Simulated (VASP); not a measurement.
## Run report: Cr2O3, geometry relaxation (part 1 of 6)

System: Cr2O3 (R-3c, 10 atoms in the cell).
Method: Kohn-Sham DFT of a periodic cell, PBE, DFT+U, VASP PAW PBE potentials, recommended, spin-polarised (VASP 6.6.1).

The structure derives from an entry of the Crystallography Open Database.

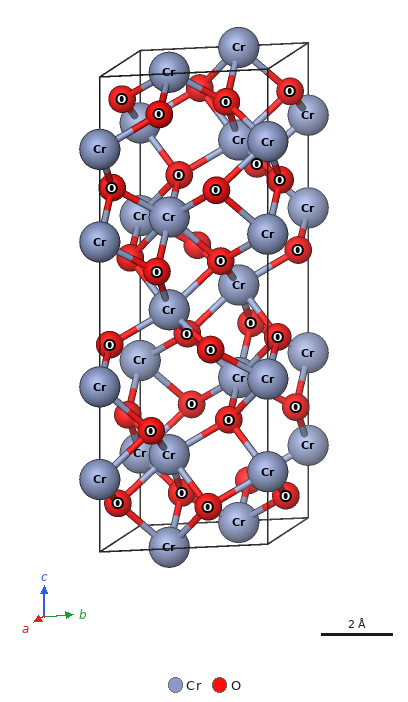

**Figure 1.** The structure as given in the input (ball-and-stick view of the cell 3 times as large as that of the calculation, set on its symmetry axes, seen slightly off an axis). An atom can appear more than once, as a periodic image.

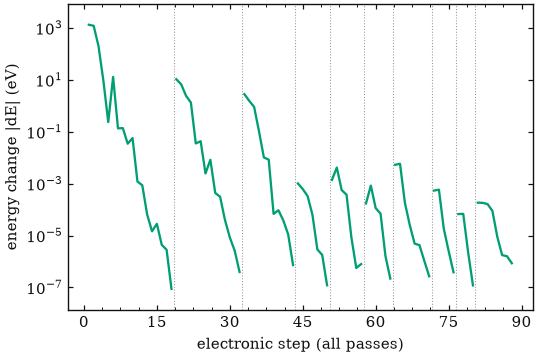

**Figure 2.** Convergence of the self-consistent field: energy change |dE| against the electronic step. Each stretch between dotted lines is the SCF of one geometry step of a relaxation. The 10 ionic steps take 4 to 18 electronic steps each. The density is held fixed in the first few steps, and dE rises again when its update begins.

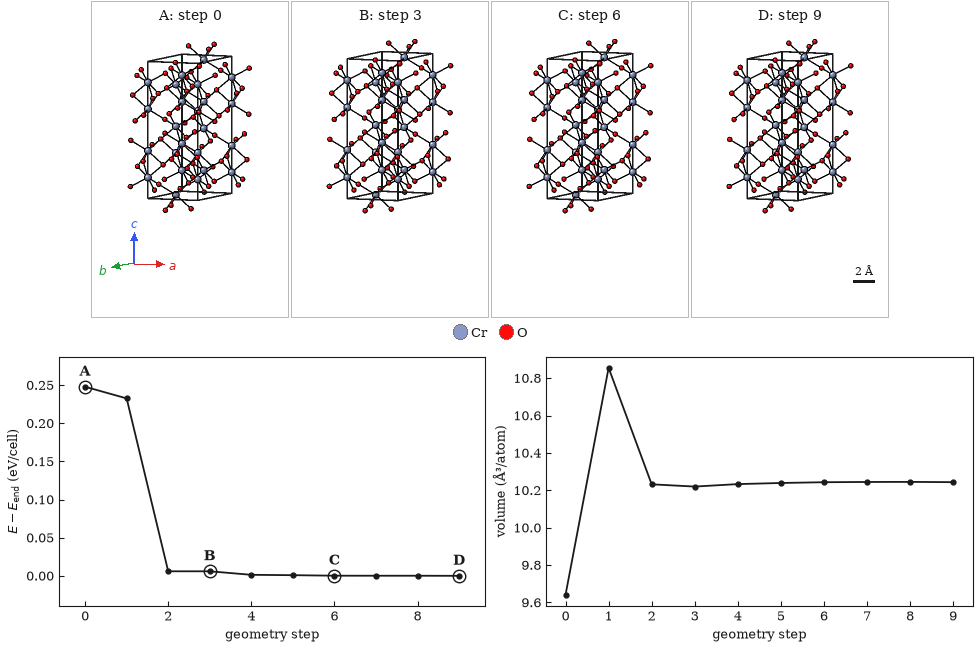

**Figure 3.** Frames of the relaxation (ball-and-stick view of the cell 3 times as large as that of the calculation, set on its symmetry axes, with bonded neighbours outside it, seen at an oblique angle) above the curves, on which the letters mark them (steps are counted from 0).

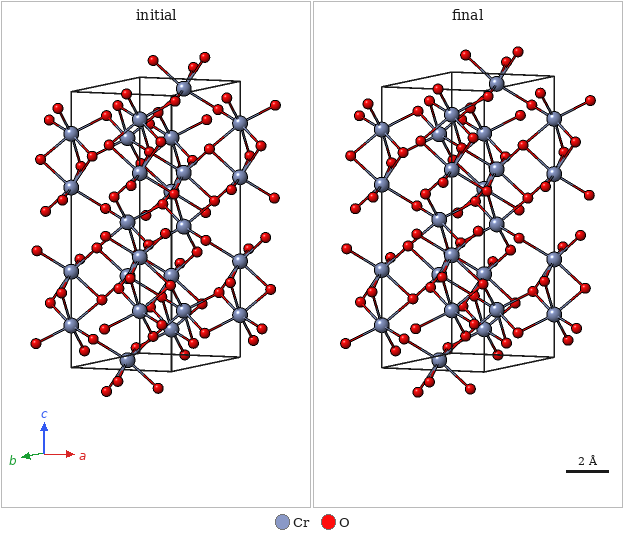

**Figure 4.** Before (left) and after (right) the relaxation, at one scale (ball-and-stick view of the cell 3 times as large as that of the calculation, set on its symmetry axes, with bonded neighbours outside it, seen at an oblique angle). The largest moves relative to the cell, 0.010 Å, are those of O5, O6, O7, O8, O9 and O10. By element the largest moves are O 0.010 Å, Cr 0.008 Å. The drawn cell changes as follows: a = b 4.957 → 5.062 Å (+2.1 %), c 13.592 → 13.848 Å (+1.9 %); the volume changes by +6.2 %. Among the contacts that change: Cr1–O10 1.964 → 2.006 Å, Cr1–O5 2.013 → 2.051 Å. The space group stays R-3c (No. 167). After 9 geometry steps the energy has fallen by 0.248 eV per cell of the calculation. Largest force component: 0.18 eV/Å at the start, 0.0025 eV/Å at the end. (Atoms are counted from 1 in the order of the input.)

The input that produced these results follows, with the program's output.

INCAR:
```
SYSTEM = Cr2O3
ALGO = Normal ; AMIX = 0.2
AMIX_MAG = 0.8 ; BMIX = 1E-4
BMIX_MAG = 1E-4 ; EDIFF = 1E-6
EDIFFG = -0.01 ; ENCUT = 600
GGA = PE ; IBRION = 2
ISIF = 3 ; ISMEAR = 0
ISPIN = 2 ; KPAR = 4
LASPH = .True. ; LCHARG = .False.
LDAU = .True. ; LDAUJ = 0 0
LDAUL = 2 -1 ; LDAUPRINT = 1
LDAUTYPE = 2 ; LDAUU = 3.7 0
LMAXMIX = 4 ; LORBIT = 11
LREAL = .False. ; LWAVE = .False.
MAGMOM = 3 -3 -3 3 0 0 0 0 0 0 ; NELM = 150
NSW = 90 ; PREC = Accurate
SIGMA = 0.03
```

KPOINTS:
```
k-points
0
Gamma
  9 9 7
  0 0 0
```

POSCAR:
```
Cr2O3
1.0
    2.4785000000      1.4309626400      4.5307666700
   -2.4785000000      1.4309626400      4.5307666700
    0.0000000000     -2.8619252800      4.5307666700
Cr O
4 6
Direct
    0.3474800000      0.3474800000      0.3474800000
    0.1525200000      0.1525200000      0.1525200000
    0.6525200000      0.6525200000      0.6525200000
    0.8474800000      0.8474800000      0.8474800000
    0.5558000000      0.9442000000      0.2500000000
    0.2500000000      0.5558000000      0.9442000000
    0.9442000000      0.2500000000      0.5558000000
    0.4442000000      0.0558000000      0.7500000000
    0.7500000000      0.4442000000      0.0558000000
    0.0558000000      0.7500000000      0.4442000000
```

Command:
```bash
cat potpaw_PBE.64/Cr_pv/POTCAR potpaw_PBE.64/O/POTCAR > POTCAR
mpirun -np 4 vasp_std > vasp.out
```

OSZICAR:
```
N       E                     dE             d eps       ncg     rms          rms(c)
DAV:   1     0.130997111240E+04    0.13100E+04   -0.50499E+04 32528   0.215E+03
DAV:   2     0.113667965301E+03   -0.11963E+04   -0.11545E+04 32226   0.623E+02
DAV:   3    -0.820975890991E+02   -0.19577E+03   -0.19168E+03 43876   0.220E+02
DAV:   4    -0.912300374335E+02   -0.91324E+01   -0.87123E+01 38024   0.470E+01
DAV:   5    -0.914637445104E+02   -0.23371E+00   -0.23323E+00 39192   0.775E+00    0.438E+01
DAV:   6    -0.786365665861E+02    0.12827E+02   -0.56417E+01 43054   0.476E+01    0.267E+01
DAV:   7    -0.787704026288E+02   -0.13384E+00   -0.18040E+01 45968   0.258E+01    0.191E+01
DAV:   8    -0.789071685201E+02   -0.13677E+00   -0.35069E+00 42602   0.168E+01    0.143E+01
DAV:   9    -0.789414745636E+02   -0.34306E-01   -0.78456E-01 44598   0.930E+00    0.575E+00
DAV:  10    -0.789982158117E+02   -0.56741E-01   -0.16177E-01 38754   0.334E+00    0.659E-01
DAV:  11    -0.789970122168E+02    0.12036E-02   -0.34481E-02 45176   0.122E+00    0.314E-01
DAV:  12    -0.789978709728E+02   -0.85876E-03   -0.75206E-03 38462   0.917E-01    0.213E-01
DAV:  13    -0.789979353934E+02   -0.64421E-04   -0.16785E-03 43960   0.439E-01    0.988E-02
DAV:  14    -0.789979499193E+02   -0.14526E-04   -0.41734E-04 39902   0.217E-01    0.606E-02
DAV:  15    -0.789979780612E+02   -0.28142E-04   -0.69209E-05 38600   0.690E-02    0.272E-02
DAV:  16    -0.789979824440E+02   -0.43828E-05   -0.41167E-05 46806   0.621E-02    0.152E-02
DAV:  17    -0.789979852644E+02   -0.28205E-05   -0.75213E-06 37256   0.228E-02    0.124E-02
DAV:  18    -0.789979851764E+02    0.88037E-07   -0.78164E-07 24382   0.855E-03
   1 F= -.78997985E+02 E0= -.78997985E+02  d E =-.789980E+02  mag=    -0.0000
       N       E                     dE             d eps       ncg     rms          rms(c)
DAV:   1    -0.894513850766E+02   -0.10453E+02   -0.27875E+02 32000   0.153E+02    0.299E+01
DAV:   2    -0.828120296657E+02    0.66394E+01   -0.16282E+01 38568   0.390E+01    0.168E+01
DAV:   3    -0.804125739855E+02    0.23995E+01   -0.30004E+00 34140   0.103E+01    0.106E+01
DAV:   4    -0.791013327928E+02    0.13112E+01   -0.76988E+00 35758   0.145E+01    0.461E+00
DAV:   5    -0.790661173155E+02    0.35215E-01   -0.15829E-01 37548   0.284E+00    0.373E+00
DAV:   6    -0.790232879311E+02    0.42829E-01   -0.19402E-01 36288   0.275E+00    0.178E+00
DAV:   7    -0.790208319819E+02    0.24559E-02   -0.51172E-02 33958   0.190E+00    0.114E+00
DAV:   8    -0.790125536738E+02    0.82783E-02   -0.57955E-02 39700   0.131E+00    0.392E-01
DAV:   9    -0.790129892012E+02   -0.43553E-03   -0.43989E-03 38092   0.404E-01    0.234E-01
DAV:  10    -0.790132996720E+02   -0.31047E-03   -0.15696E-03 38448   0.221E-01    0.157E-01
DAV:  11    -0.790132599433E+02    0.39729E-04   -0.31275E-04 42444   0.117E-01    0.704E-02
DAV:  12    -0.790132514980E+02    0.84454E-05   -0.10030E-04 42466   0.542E-02    0.154E-02
DAV:  13    -0.790132488839E+02    0.26140E-05   -0.27823E-05 42826   0.380E-02    0.728E-03
DAV:  14    -0.790132484887E+02    0.39529E-06   -0.28101E-06 28148   0.136E-02
   2 F= -.79013248E+02 E0= -.79013248E+02  d E =-.152633E-01  mag=    -0.0000
       N       E                     dE             d eps       ncg     rms          rms(c)
DAV:   1    -0.817871811834E+02   -0.27739E+01   -0.65559E+01 32000   0.715E+01    0.136E+01
DAV:   2    -0.802563423846E+02    0.15308E+01   -0.29373E+00 32000   0.153E+01    0.800E+00
DAV:   3    -0.793611092526E+02    0.89523E+00   -0.21505E+00 33224   0.109E+01    0.406E+00
DAV:   4    -0.792582219155E+02    0.10289E+00   -0.49497E-01 37904   0.347E+00    0.184E+00
DAV:   5    -0.792480458171E+02    0.10176E-01   -0.13520E-02 41788   0.917E-01    0.123E+00
DAV:   6    -0.792396927779E+02    0.83530E-02   -0.15785E-02 37740   0.852E-01    0.234E-01
DAV:   7    -0.792397607314E+02   -0.67954E-04   -0.95448E-04 52336   0.207E-01    0.153E-01
DAV:   8    -0.792398545623E+02   -0.93831E-04   -0.48893E-04 40768   0.112E-01    0.826E-02
DAV:   9    -0.792398926114E+02   -0.38049E-04   -0.37357E-05 40698   0.421E-02    0.647E-02
DAV:  10    -0.792399036473E+02   -0.11036E-04   -0.30721E-05 38384   0.336E-02    0.181E-02
DAV:  11    -0.792399029213E+02    0.72603E-06   -0.31426E-06 30960   0.139E-02
   3 F= -.79239903E+02 E0= -.79239903E+02  d E =-.241918E+00  mag=     0.0000
       N       E                     dE             d eps       ncg     rms          rms(c)
DAV:   1    -0.792409176604E+02   -0.10140E-02   -0.26532E-02 32080   0.146E+00    0.280E-01
DAV:   2    -0.792403026861E+02    0.61497E-03   -0.11844E-03 33318   0.329E-01    0.161E-01
DAV:   3    -0.792399744067E+02    0.32828E-03   -0.64341E-04 35286   0.189E-01    0.883E-02
DAV:   4    -0.792399126870E+02    0.61720E-04   -0.30820E-04 36614   0.899E-02    0.382E-02
DAV:   5    -0.792399097793E+02    0.29077E-05   -0.61964E-06 35660   0.188E-02    0.258E-02
DAV:   6    -0.792399079942E+02    0.17851E-05   -0.59680E-06 30304   0.169E-02    0.547E-03
DAV:   7    -0.792399081154E+02   -0.12125E-06   -0.39517E-07 17750   0.559E-03
   4 F= -.79239908E+02 E0= -.79239908E+02  d E =-.241923E+00  mag=     0.0000
       N       E                     dE             d eps       ncg     rms          rms(c)
DAV:   1    -0.792412944716E+02   -0.13865E-02   -0.17533E+00 32000   0.816E+00    0.383E-01
DAV:   2    -0.792454389594E+02   -0.41445E-02   -0.51210E-02 33428   0.151E+00    0.222E-01
DAV:   3    -0.792448760278E+02    0.56293E-03   -0.12818E-03 45192   0.232E-01    0.149E-01
DAV:   4    -0.792445029561E+02    0.37307E-03   -0.13807E-03 37090   0.221E-01    0.550E-02
DAV:   5    -0.792445114309E+02   -0.84748E-05   -0.16366E-04 38616   0.732E-02    0.380E-02
DAV:   6    -0.792445108691E+02    0.56177E-06   -0.16196E-05 50148   0.310E-02    0.239E-02
DAV:   7    -0.792445116631E+02   -0.79395E-06   -0.61883E-06 33056   0.221E-02
   5 F= -.79244512E+02 E0= -.79244512E+02  d E =-.460355E-02  mag=     0.0000
       N       E                     dE             d eps       ncg     rms          rms(c)
DAV:   1    -0.792443391331E+02    0.17174E-03   -0.35547E-01 32008   0.367E+00    0.172E-01
DAV:   2    -0.792451748069E+02   -0.83567E-03   -0.10371E-02 33392   0.681E-01    0.984E-02
DAV:   3    -0.792450621870E+02    0.11262E-03   -0.26490E-04 45354   0.107E-01    0.657E-02
DAV:   4    -0.792449923218E+02    0.69865E-04   -0.25600E-04 37142   0.952E-02    0.254E-02
DAV:   5    -0.792449939639E+02   -0.16421E-05   -0.32581E-05 38956   0.326E-02    0.177E-02
DAV:   6    -0.792449941838E+02   -0.21991E-06   -0.25205E-06 24462   0.150E-02
   6 F= -.79244994E+02 E0= -.79244994E+02  d E =-.508607E-02  mag=     0.0000
       N       E                     dE             d eps       ncg     rms          rms(c)
DAV:   1    -0.792397049178E+02    0.52890E-02   -0.38169E-01 42882   0.873E+00    0.343E-01
DAV:   2    -0.792454932499E+02   -0.57883E-02   -0.52990E-02 32432   0.144E+00    0.145E-01
DAV:   3    -0.792456770180E+02   -0.18377E-03   -0.18764E-03 41406   0.251E-01    0.936E-02
DAV:   4    -0.792456515485E+02    0.25470E-04   -0.12770E-04 39766   0.881E-02    0.598E-02
DAV:   5    -0.792456466641E+02    0.48844E-05   -0.70046E-05 42626   0.800E-02    0.261E-02
DAV:   6    -0.792456509231E+02   -0.42590E-05   -0.14162E-05 37476   0.265E-02    0.152E-02
DAV:   7    -0.792456519698E+02   -0.10467E-05   -0.21265E-06 26576   0.993E-03    0.944E-03
DAV:   8    -0.792456522394E+02   -0.26958E-06   -0.79998E-07 18248   0.625E-03
   7 F= -.79245652E+02 E0= -.79245652E+02  d E =-.658056E-03  mag=     0.0000
       N       E                     dE             d eps       ncg     rms          rms(c)
DAV:   1    -0.792451132617E+02    0.53871E-03   -0.38512E-02 42894   0.277E+00    0.109E-01
DAV:   2    -0.792456954710E+02   -0.58221E-03   -0.53353E-03 32584   0.453E-01    0.454E-02
DAV:   3    -0.792457137437E+02   -0.18273E-04   -0.18497E-04 41318   0.780E-02    0.296E-02
DAV:   4    -0.792457112164E+02    0.25273E-05   -0.12850E-05 39488   0.282E-02    0.187E-02
DAV:   5    -0.792457108325E+02    0.38386E-06   -0.67718E-06 39876   0.247E-02
   8 F= -.79245711E+02 E0= -.79245711E+02  d E =-.716649E-03  mag=    -0.0000
       N       E                     dE             d eps       ncg     rms          rms(c)
DAV:   1    -0.792456442251E+02    0.66991E-04   -0.44693E-03 42916   0.942E-01    0.380E-02
DAV:   2    -0.792457125940E+02   -0.68369E-04   -0.62524E-04 32692   0.156E-01    0.176E-02
DAV:   3    -0.792457149022E+02   -0.23083E-05   -0.21395E-05 38736   0.261E-02    0.121E-02
DAV:   4    -0.792457147824E+02    0.11982E-06   -0.13643E-06 20602   0.962E-03
   9 F= -.79245715E+02 E0= -.79245715E+02  d E =-.720599E-03  mag=     0.0000
       N       E                     dE             d eps       ncg     rms          rms(c)
DAV:   1    -0.792458989098E+02   -0.18401E-03   -0.36080E-02 35102   0.177E+00    0.184E-01
DAV:   2    -0.792460799817E+02   -0.18107E-03   -0.32912E-03 32196   0.430E-01    0.141E-01
DAV:   3    -0.792459173903E+02    0.16259E-03   -0.14724E-04 38820   0.976E-02    0.898E-02
DAV:   4    -0.792458289333E+02    0.88457E-04   -0.15354E-04 48712   0.839E-02    0.835E-02
DAV:   5    -0.792458379258E+02   -0.89925E-05   -0.20893E-05 39808   0.371E-02    0.534E-02
DAV:   6    -0.792458396844E+02   -0.17586E-05   -0.12096E-05 45436   0.192E-02    0.483E-02
DAV:   7    -0.792458412748E+02   -0.15904E-05   -0.23543E-06 25764   0.128E-02    0.316E-02
DAV:   8    -0.792458421272E+02   -0.85239E-06   -0.35310E-06 30996   0.143E-02
  10 F= -.79245842E+02 E0= -.79245842E+02  d E =-.127345E-03  mag=     0.0000
```

Parts of OUTCAR:
```
SYSTEM = Cr2O3
   AMIX = 0.2
   AMIX_MAG = 0.8
   EDIFF = 1E-6
   EDIFFG = -0.01
   ENCUT = 600
   GGA = PE
   IBRION = 2
   ISIF = 3
   ISMEAR = 0
   ISPIN = 2
   LASPH = .True.
   LORBIT = 11
   LREAL = .False.
   NELM = 150
   NSW = 90
   PREC = Accurate

 ion  position               nearest neighbor table
   1  0.347  0.347  0.347-   9 1.96   8 1.96  10 1.96   6 2.01   7 2.01   5 2.01   2 2.65   3 2.89
                             3 2.89   3 2.89
   2  0.153  0.153  0.153-  10 1.96   8 1.96   9 1.96   7 2.01   6 2.01   5 2.01   1 2.65   4 2.89
                             4 2.89   4 2.89
   3  0.653  0.653  0.653-   6 1.96   5 1.96   7 1.96   9 2.01  10 2.01   8 2.01   4 2.65   1 2.89
                             1 2.89   1 2.89
   4  0.847  0.847  0.847-   7 1.96   5 1.96   6 1.96  10 2.01   9 2.01   8 2.01   3 2.65   2 2.89
                             2 2.89   2 2.89
   5  0.556  0.944  0.250-   3 1.96   4 1.96   1 2.01   2 2.01
   6  0.250  0.556  0.944-   3 1.96   4 1.96   1 2.01   2 2.01
   7  0.944  0.250  0.556-   4 1.96   3 1.96   2 2.01   1 2.01
   8  0.444  0.056  0.750-   1 1.96   2 1.96   3 2.01   4 2.01
   9  0.750  0.444  0.056-   1 1.96   2 1.96   3 2.01   4 2.01
  10  0.056  0.750  0.444-   2 1.96   1 1.96   4 2.01   3 2.01

  LATTYP: Found a trigonal (rhomboedric) cell.
 ALAT       =     5.3589609949
 COS(alpha) =     0.5721942188

  Lattice vectors:

 A1 = (   2.4785000000,   1.4309626400,   4.5307666700)
 A2 = (  -2.4785000000,   1.4309626400,   4.5307666700)
 A3 = (   0.0000000000,  -2.8619252800,   4.5307666700)

Analysis of symmetry for initial positions (statically):
=====================================================================
 Subroutine PRICEL returns:
 Original cell was already a primitive cell.

 Routine SETGRP: Setting up the symmetry group for a
 trigonal (rhombohedral) supercell.

 Subroutine GETGRP returns: Found 12 space group operations
 (whereof  6 operations were pure point group operations)
 out of a pool of 12 trial point group operations.

The static configuration has the point symmetry S_6 .
 The point group associated with its full space group is D_3d.

Analysis of symmetry for dynamics (positions and initial velocities):
=====================================================================
 Subroutine PRICEL returns:
 Original cell was already a primitive cell.

 Routine SETGRP: Setting up the symmetry group for a
 trigonal (rhombohedral) supercell.

 Subroutine GETGRP returns: Found 12 space group operations
 (whereof  6 operations were pure point group operations)
 out of a pool of 12 trial point group operations.

The dynamic configuration has the point symmetry S_6 .
 The point group associated with its full space group is D_3d.

Analysis of structural, dynamic, and magnetic symmetry:
=====================================================================
 Subroutine PRICEL returns:
 Original cell was already a primitive cell.

 Routine SETGRP: Setting up the symmetry group for a
 trigonal (rhombohedral) supercell.
```

Time and hardware: the PBE+U cell relaxation behind this (10 atoms in its input) needed 81 min (wall time) on 4 MPI ranks of Intel Xeon Platinum 8259CL (Skylake/Cascade Lake). The host was shared with other jobs.
